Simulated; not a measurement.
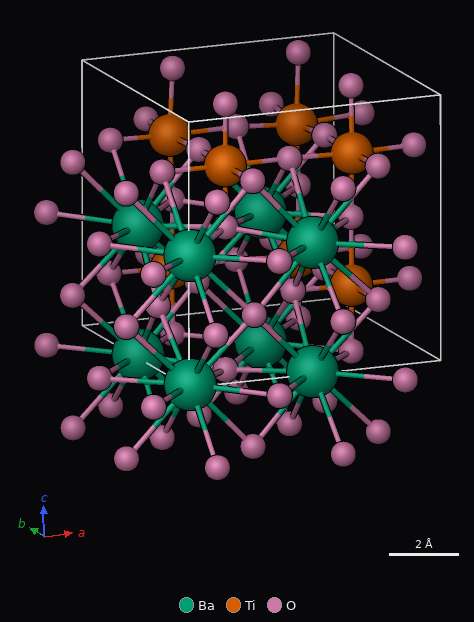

Figure 1. The structure (ball-and-stick view of the cell of the calculation, seen slightly off an axis; bonded neighbours outside the cell are drawn too). An atom can appear more than once, as a periodic image.

**Single-point calculation of Ba8Ti7O24 (part 1 of 2)**

System: Ba8Ti7O24 (defect cell, 39 atoms in the cell).
Method: DFT PBE, scalar-relativistic, plane waves, PAW, spin-polarised.

The structure derives from an entry of the Crystallography Open Database. Figures and captions count atoms from 1; the log counts them from 0 in places.

Output
```
Warning: the band count 170 (scf.n_extra_bands) hosts the net moment |M| = 3.1500 μB (N_el = 308) but caps the reachable moment at 2·n_bands − N_el = 32.0000 μB, below the 195 bands that the automatic rule leaves for it — a moment growing past the seed, or the majority channel's smearing tail, pins there with fewer empty majority states than that count leaves; raise or omit scf.n_extra_bands unless the cap is intended
Warning: checkpoint.read: spin seed differs: saved 902bb428edec…, current f4f82e941966…; the loaded state replaces the seed-built initial guess (but the starting_ns of a DFT+U solve that opens without the state's occupation matrices), so the run may converge into the producing seed's basin, or, where the symmetry group that follows from this deck's starting moments and starting_ns does not hold the saved magnetisation, lose that magnetisation at its first build. Where atoms have moved since the state was saved, this difference can also decide whether moments are moved with them. A self-consistent run of this deck without the state starts from its starting moments and, under a DFT+U term, its starting_ns
scf.n_extra_bands = 16 over 154 filled bands (N_el = 308.0): the run solves 170 bands
Engine: dft, aarch64-unknown-linux-gnu
Pseudopotentials: kind: paw
Pseudopotential: Ba, paw, valence charge 10, recommended cutoff 420 eV (normal), Ba.paw
Pseudopotential: Ti, paw, valence charge 12, recommended cutoff 420 eV (normal), Ti.paw
Pseudopotential: O, paw, valence charge 6, recommended cutoff 420 eV (normal), O.paw
Functional definition: PBE
  parameter kappa = 0.804
  parameter beta = 0.06672455060314922
  exchange = pbe_x(kappa = kappa, mu = beta*pi^2/3)
  correlation = pbe_c(beta = beta)
Crystal: 39 atoms, lattice volume = 513.608 Å³
Basis set: ecut = 420 eV, 9993 PW (Γ), exchange–correlation on 108×108×108 points (8 copies of the dense FFT grid, shifted against one another)
Bands: 170, of which v1, the nominal top of the filled ones, is band 154 counted from 1 (153 counted from 0)
Symmetry: 1 space group operations
Space group: P1 (ITA 1), of the structure as read, at distance tolerance 8.0e-5 Å
Magnetic group: BNS 1.1 (UNI 1), of the structure as read, at distance tolerance 8.0e-5 Å
k-points: 14 of 27 (time reversal used)
Non-local potential: Ba, projectors of the file, l = 0: 3, l = 1: 2, l = 2: 2, l = 3: 2
Non-local potential: Ti, projectors of the file, l = 0: 3, l = 1: 2, l = 2: 3, l = 3: 1
Non-local potential: O, projectors of the file, l = 0: 2, l = 1: 2, l = 2: 1
PAW form: soft (Blöchl's): semilocal exchange-correlation on the pseudo side does not see the compensation charge
PAW one-centre angular grid: Ba, 194 points (default); XC on 64 Gauss nodes
PAW one-centre angular grid: Ti, 590 points (default); XC on 64 Gauss nodes
PAW one-centre angular grid: O, 110 points (default); XC on 64 Gauss nodes
Initial density: read from a saved state, or passed on in memory by an earlier SCF of this step, an earlier step, the calling program or the single point that the run made first
Stability of the state it starts from, as read at its close in the collinear treatment: not read negative (Ritz values of 1 − χ₀K, real part plus size of imaginary part, from 0.80 to 0.93, by its mixing steps under no symmetry); its run was given moments
Starting moments: Σ|m| = 3.39 μB on 30 of 39 sites; this step starts from the density that it was given
Initial wavefunctions: pseudopotential atomic-orbital guess
Functional: x = pbe(κ = 0.804, μ = 0.2195149727645171), c = pbe(β = 0.06672455060314922)
iter 1 solved again at ethr=6.73e-8 eV; its pass at ethr=3.10e-3 eV (dr2=2.07e-4 eV) is discarded
SCF iter   1: F=—  HF=-78762.896354 eV  |F-HF|=—  |Δ(HF+E_count)|=         —  Δρ=1.51e-6 (↑1.17e-6 ↓1.51e-6)  dr2=3.02e-8  dr2_m=2.44e-9  M=3.539 μB ∫|m|=4.111 μB  β_m=0.30  ethr=6.73e-8  ⟨swp⟩=3.6  Hψ=36846  notcnv=0
eigensolver tolerance schedule: the retry pair's looser diagonalisation over-reported the residual by 6869.14 of it (diagonalisation noise at 0.18 of the residual, at the tolerance the schedule requests for it); recorded, not acted on — ethr = c·dr2/N_el stays at c = 1.0e-1
preconditioner: auto → Resta (q_TF=auto, 2.505 Å⁻¹)  ε∞=7.1  [insulator: Δε(μ)=0.077 eV  Ē_g=10.573 eV  σ=0.050 eV  W_gap=0.57  n_scr=146 (ndim 8)  ℏωp=26.0 eV  f_vac=0.005  D(μ)=18.73/eV (n_scr^D=146)  ε∞_Penn≈7.1]
spin=Collinear: Resta preconditioning applied to the charge; magnetization (m = ρ↑ − ρ↓) channel mixes plain (no charge-response kernel on spin).
SCF iter   2: F=—  HF=-78762.897138 eV  |F-HF|=—  |Δ(HF+E_count)|=   7.84e-4  Δρ=7.70e-7 (↑7.47e-7 ↓7.70e-7)  dr2=8.25e-9  dr2_m=1.13e-9  M=3.539 μB ∫|m|=4.111 μB  β_m=0.31  ethr=9.80e-12  ⟨swp⟩=10.2  Hψ=26382  notcnv=0
SCF iter   3: F=-78762.897138 eV  HF=-78762.897138 eV  |F-HF|=3.45e-9  |Δ(HF+E_count)|=   2.60e-9  Δρ=6.76e-7 (↑4.58e-7 ↓6.76e-7)  dr2=4.99e-9  dr2_m=8.77e-10  M=3.539 μB ∫|m|=4.111 μB  ethr=2.68e-12  ⟨swp⟩=1.0  Hψ=11358  notcnv=0
SCF 1 converged in 3 iterations: F = -78762.897138 eV  dr2 = 4.99e-9
  greatest PAW one-centre occupation: 0.999 electrons in one spin orbital (limit 2), on the Ti atom at site 13 (counted from 0), in its partial waves of l = 0
NSCF: frozen V_eff on 14 k-points
SCF converged after 3 iterations
Magnetization: 3.5391 μB (155.7696 up, 152.2304 down)
Absolute magnetization: 4.1168 μB (∫|ρ↑−ρ↓|, with the PAW one-centre terms)
Spin contamination: 0.0204 ħ² per cell (⟨S²⟩ above its minimum at these occupations)
Per-site moments (μB) at R_I (Å): [(-0.0008934467994132769, 1.1436435857637832), (-0.0007054139637592771, 1.137808822482898), (-0.0007130557254557279, 1.1378670798034134), (-0.00045116939495385355, 1.1366097778151567), (-0.0007146500873522961, 1.1379824571975647), (-0.00045362640785679196, 1.1366392997442252), (-0.0004557920163073485, 1.1365210530890524), (-4.3410073568814e-5, 1.1354800561616194), (-0.030890715700476953, 0.7647696449961715), (-0.03091466545265802, 0.7648920929705414), (-0.01382340573281505, 0.770401361087707), (-0.030907998657418674, 0.7648711342317833), (-0.01381952784614523, 0.770374696304242), (-0.013842912888412379, 0.7703074772509192), (-0.0033661953858801544, 0.7748944198619614), (0.3304868328509218, 0.7647696449961715), (0.34056184894762276, 0.7663932500724691), (0.10483369966288372, 0.8230972580667087), (0.09822952852186638, 0.8061899938512278), (0.1047778592400036, 0.8229153636385945), (0.09818614560253376, 0.8060551835079509), (0.012183202860390731, 0.7703074772509192), (0.014130433718443294, 0.7748944198619614), (0.3309303312405769, 0.7648711342317833), (0.10474910701374068, 0.8231440199552985), (0.10484373536626188, 0.8235387615828254), (0.012176587522993543, 0.770401361087707), (0.3401477187540845, 0.7662681906923315), (0.09826487758527785, 0.8062761201006653), (0.09851422483409095, 0.8066391450779972), (0.014101922668042707, 0.7749567911650582), (0.33100408479305915, 0.7648920929705414), (0.10470474115484545, 0.8230357550707945), (0.3400981752811016, 0.7662435278850231), (0.09828270122819335, 0.8061878646172843), (0.10486260923135127, 0.823508136372094), (0.012181624803253549, 0.770374696304242), (0.09851739326409407, 0.8066136177860354), (0.014109325170711442, 0.7749565709688909)]
Free energy (F): -78762.897138 eV
Harris-Foulkes:  -78762.897138 eV  (|F-HF|=3.45e-9)
Internal energy: -78762.873725 eV  (E = F + TS)
E sigma→0 (E₀):  -78762.885431 eV
Entropy (-TS):   -0.023413 eV (-0.600 meV/atom)
Fermi energy:    9.493766 eV
--- Per-component energies (eV) ---
  E_band       = -1117.906418
  E_kinetic    = 7486.724355
  E_local      = -16912.519516  (includes V_loc(G=0)·N_el)
  E_nonlocal   = 1630.956326
  E_hartree    = 6611.320328
  E_xc         = -3829.053526
  E_vxc        = -4239.836016  (∫ρ·V_xc dr)
  E_paw        = -52911.452594  (= ΣΔE_a)
  E_vpaw       = -2305.930791  (= ΣTr[D̂ρ^β])
  E_aug_tail   = 0.058396  (compensation charges beyond the density's cutoff)
  E_ewald      = -20838.907494
  E_smearing   = -0.023413  (= −TS)
  E_closure    = 0.000000  (closes the sum)
  Σ components = -78762.897138   (vs F -78762.897138, Δ=0.00e0)
--- Forces (eV/Å), atoms counted from 1 ---
  atom   1  Ba    -0.00001916     0.00010712    -0.02427438
  atom   2  Ba     0.00002990    -0.01050851     0.00085543
  atom   3  Ba    -0.00859470     0.00470876     0.00090205
  atom   4  Ba     0.00333729     0.00152372     0.00693515
  atom   5  Ba     0.00828169     0.00458942     0.00059955
  atom   6  Ba    -0.00323234     0.00141148     0.00700834
  atom   7  Ba    -0.00029949    -0.00428384     0.00711005
  atom   8  Ba    -0.00051735    -0.00037542    -0.01295979
  atom   9  Ti    -0.00061438     0.01438321    -0.01567648
  atom  10  Ti     0.00950836    -0.00551047    -0.01644190
  atom  11  Ti    -0.01870554    -0.01127539    -0.01026909
  atom  12  Ti    -0.00954624    -0.00719065    -0.01591409
  atom  13  Ti     0.01869472    -0.01082114    -0.01002757
  atom  14  Ti    -0.00023166     0.02054921    -0.01196113
  atom  15  Ti     0.00000392     0.00047879     0.03831293
  atom  16  O      0.00034071     0.00096022     0.00068812
  atom  17  O     -0.00017897     0.00144957     0.00497602
  atom  18  O     -0.00098345     0.00388929     0.00474055
  atom  19  O      0.00005478     0.00518355     0.00138643
  atom  20  O      0.00078592     0.00405591     0.00490075
  atom  21  O      0.00017433     0.00545890     0.00112421
  atom  22  O      0.00043511    -0.00348807    -0.00076759
  atom  23  O      0.00009808     0.00618114    -0.00015823
  atom  24  O     -0.00182399    -0.00055131     0.00094959
  atom  25  O     -0.00266890    -0.00267775     0.00494835
  atom  26  O     -0.00271984    -0.00032497     0.00521013
  atom  27  O      0.00362698     0.00185130    -0.00002621
  atom  28  O     -0.00242913    -0.00100659     0.00480381
  atom  29  O     -0.00414151    -0.00257531     0.00153962
  atom  30  O     -0.00434790    -0.00230961     0.00189378
  atom  31  O     -0.00539668    -0.00316069    -0.00037986
  atom  32  O      0.00199481    -0.00110943     0.00110491
  atom  33  O      0.00273345    -0.00241643     0.00520909
  atom  34  O      0.00295482    -0.00061964     0.00466108
  atom  35  O      0.00422424    -0.00321056     0.00141951
  atom  36  O      0.00314490    -0.00030813     0.00537428
  atom  37  O     -0.00348234     0.00173357     0.00023163
  atom  38  O      0.00414383    -0.00187762     0.00193066
  atom  39  O      0.00536723    -0.00291334     0.00008310
  max |Σ_I F_I| component: 4.28e-5 eV/Å
--- Band table (eV; the first three rows and the last of 28) ---
  k-point 0 ↑: bands = ["-46.7306", "-46.7303", "-46.7302", "-46.6140", "-46.4351", "-46.4349", "-46.4347", "-23.0252", "-23.0247", "-23.0246", "-23.0062", "-23.0060", "-23.0058", "-23.0042", "-23.0039", "-23.0038", "-22.8946", "-22.8945", "-22.8904", "-22.8250", "-22.8249", "-22.8246", "-22.7263", "-22.7261", "-22.7259", "-22.7245", "-22.7243", "-22.7241", "-15.0158", "-14.8927", "-14.8927", "-14.8908", "-14.8123", "-14.8123", "-14.8104", "-14.7429", "-7.6530", "-7.6530", "-7.3936", "-7.3801",
      "-7.0607", "-7.0607", "-6.9056", "-6.7448", "-6.7091", "-6.7089", "-6.7010", "-6.7009", "-6.6966", "-6.5691", "-6.5689", "-6.5277", "-6.5196", "-6.5196", "-6.4824", "-6.4759", "-6.4758", "-6.2849", "-6.2792", "-6.2792", "-0.9082", "-0.9081", "-0.9030", "-0.2965", "-0.2928", "-0.2927", "-0.2322", "-0.2322", "-0.2272", "-0.1667", "-0.1666", "-0.1576", "-0.0638", "-0.0559", "-0.0559", "0.0400", "0.0400", "0.0444", "0.1695", "0.1695",
      "0.1755", "0.1872", "0.1873", "0.2614", "5.2687", "5.3835", "5.3835", "5.5409", "5.5838", "5.5839", "5.5886", "5.6835", "5.6837", "5.7783", "5.8715", "5.8719", "5.8812", "6.6495", "6.6495", "6.6608", "6.7117", "6.7119", "6.7231", "6.8910", "6.8912", "6.9385", "6.9468", "6.9468", "7.0260", "7.0304", "7.0307", "7.2998", "7.3219", "7.3221", "7.3715", "7.3877", "7.3878", "7.4679", "7.4680", "7.5143",
      "7.6318", "7.6524", "7.6528", "7.7025", "7.7136", "7.7136", "8.0072", "8.0207", "8.0210", "8.0638", "8.0640", "8.0934", "8.3310", "8.3316", "8.3577", "8.6125", "8.6127", "8.6644", "8.6744", "8.6745", "8.6821", "8.7956", "8.7959", "8.8349", "8.8379", "8.8666", "8.8668", "9.2966", "9.3215", "9.3215", "9.3264", "9.3398", "9.3401", "9.5120", "9.5121", "9.5142", "11.9153", "11.9155", "11.9543", "12.5577",
      "12.5583", "12.5586", "13.3926", "13.3927", "13.3955", "13.4146", "13.4369", "13.4369", "13.7282", "13.7332"]
```

The run behind this (39 atoms in its input, 3 SCF iterations) took 5.6 min of wall time on 4 threads of Arm Neoverse V1, with a peak memory of 3.1 GiB. Launch command: `dft run input.yaml --threads 4 --pin off --max-ram 10240MiB --backend cpu --events-out ev --progress --plain --runs-dir out`. The machine was shared, so the time is rough. The program was a development build.
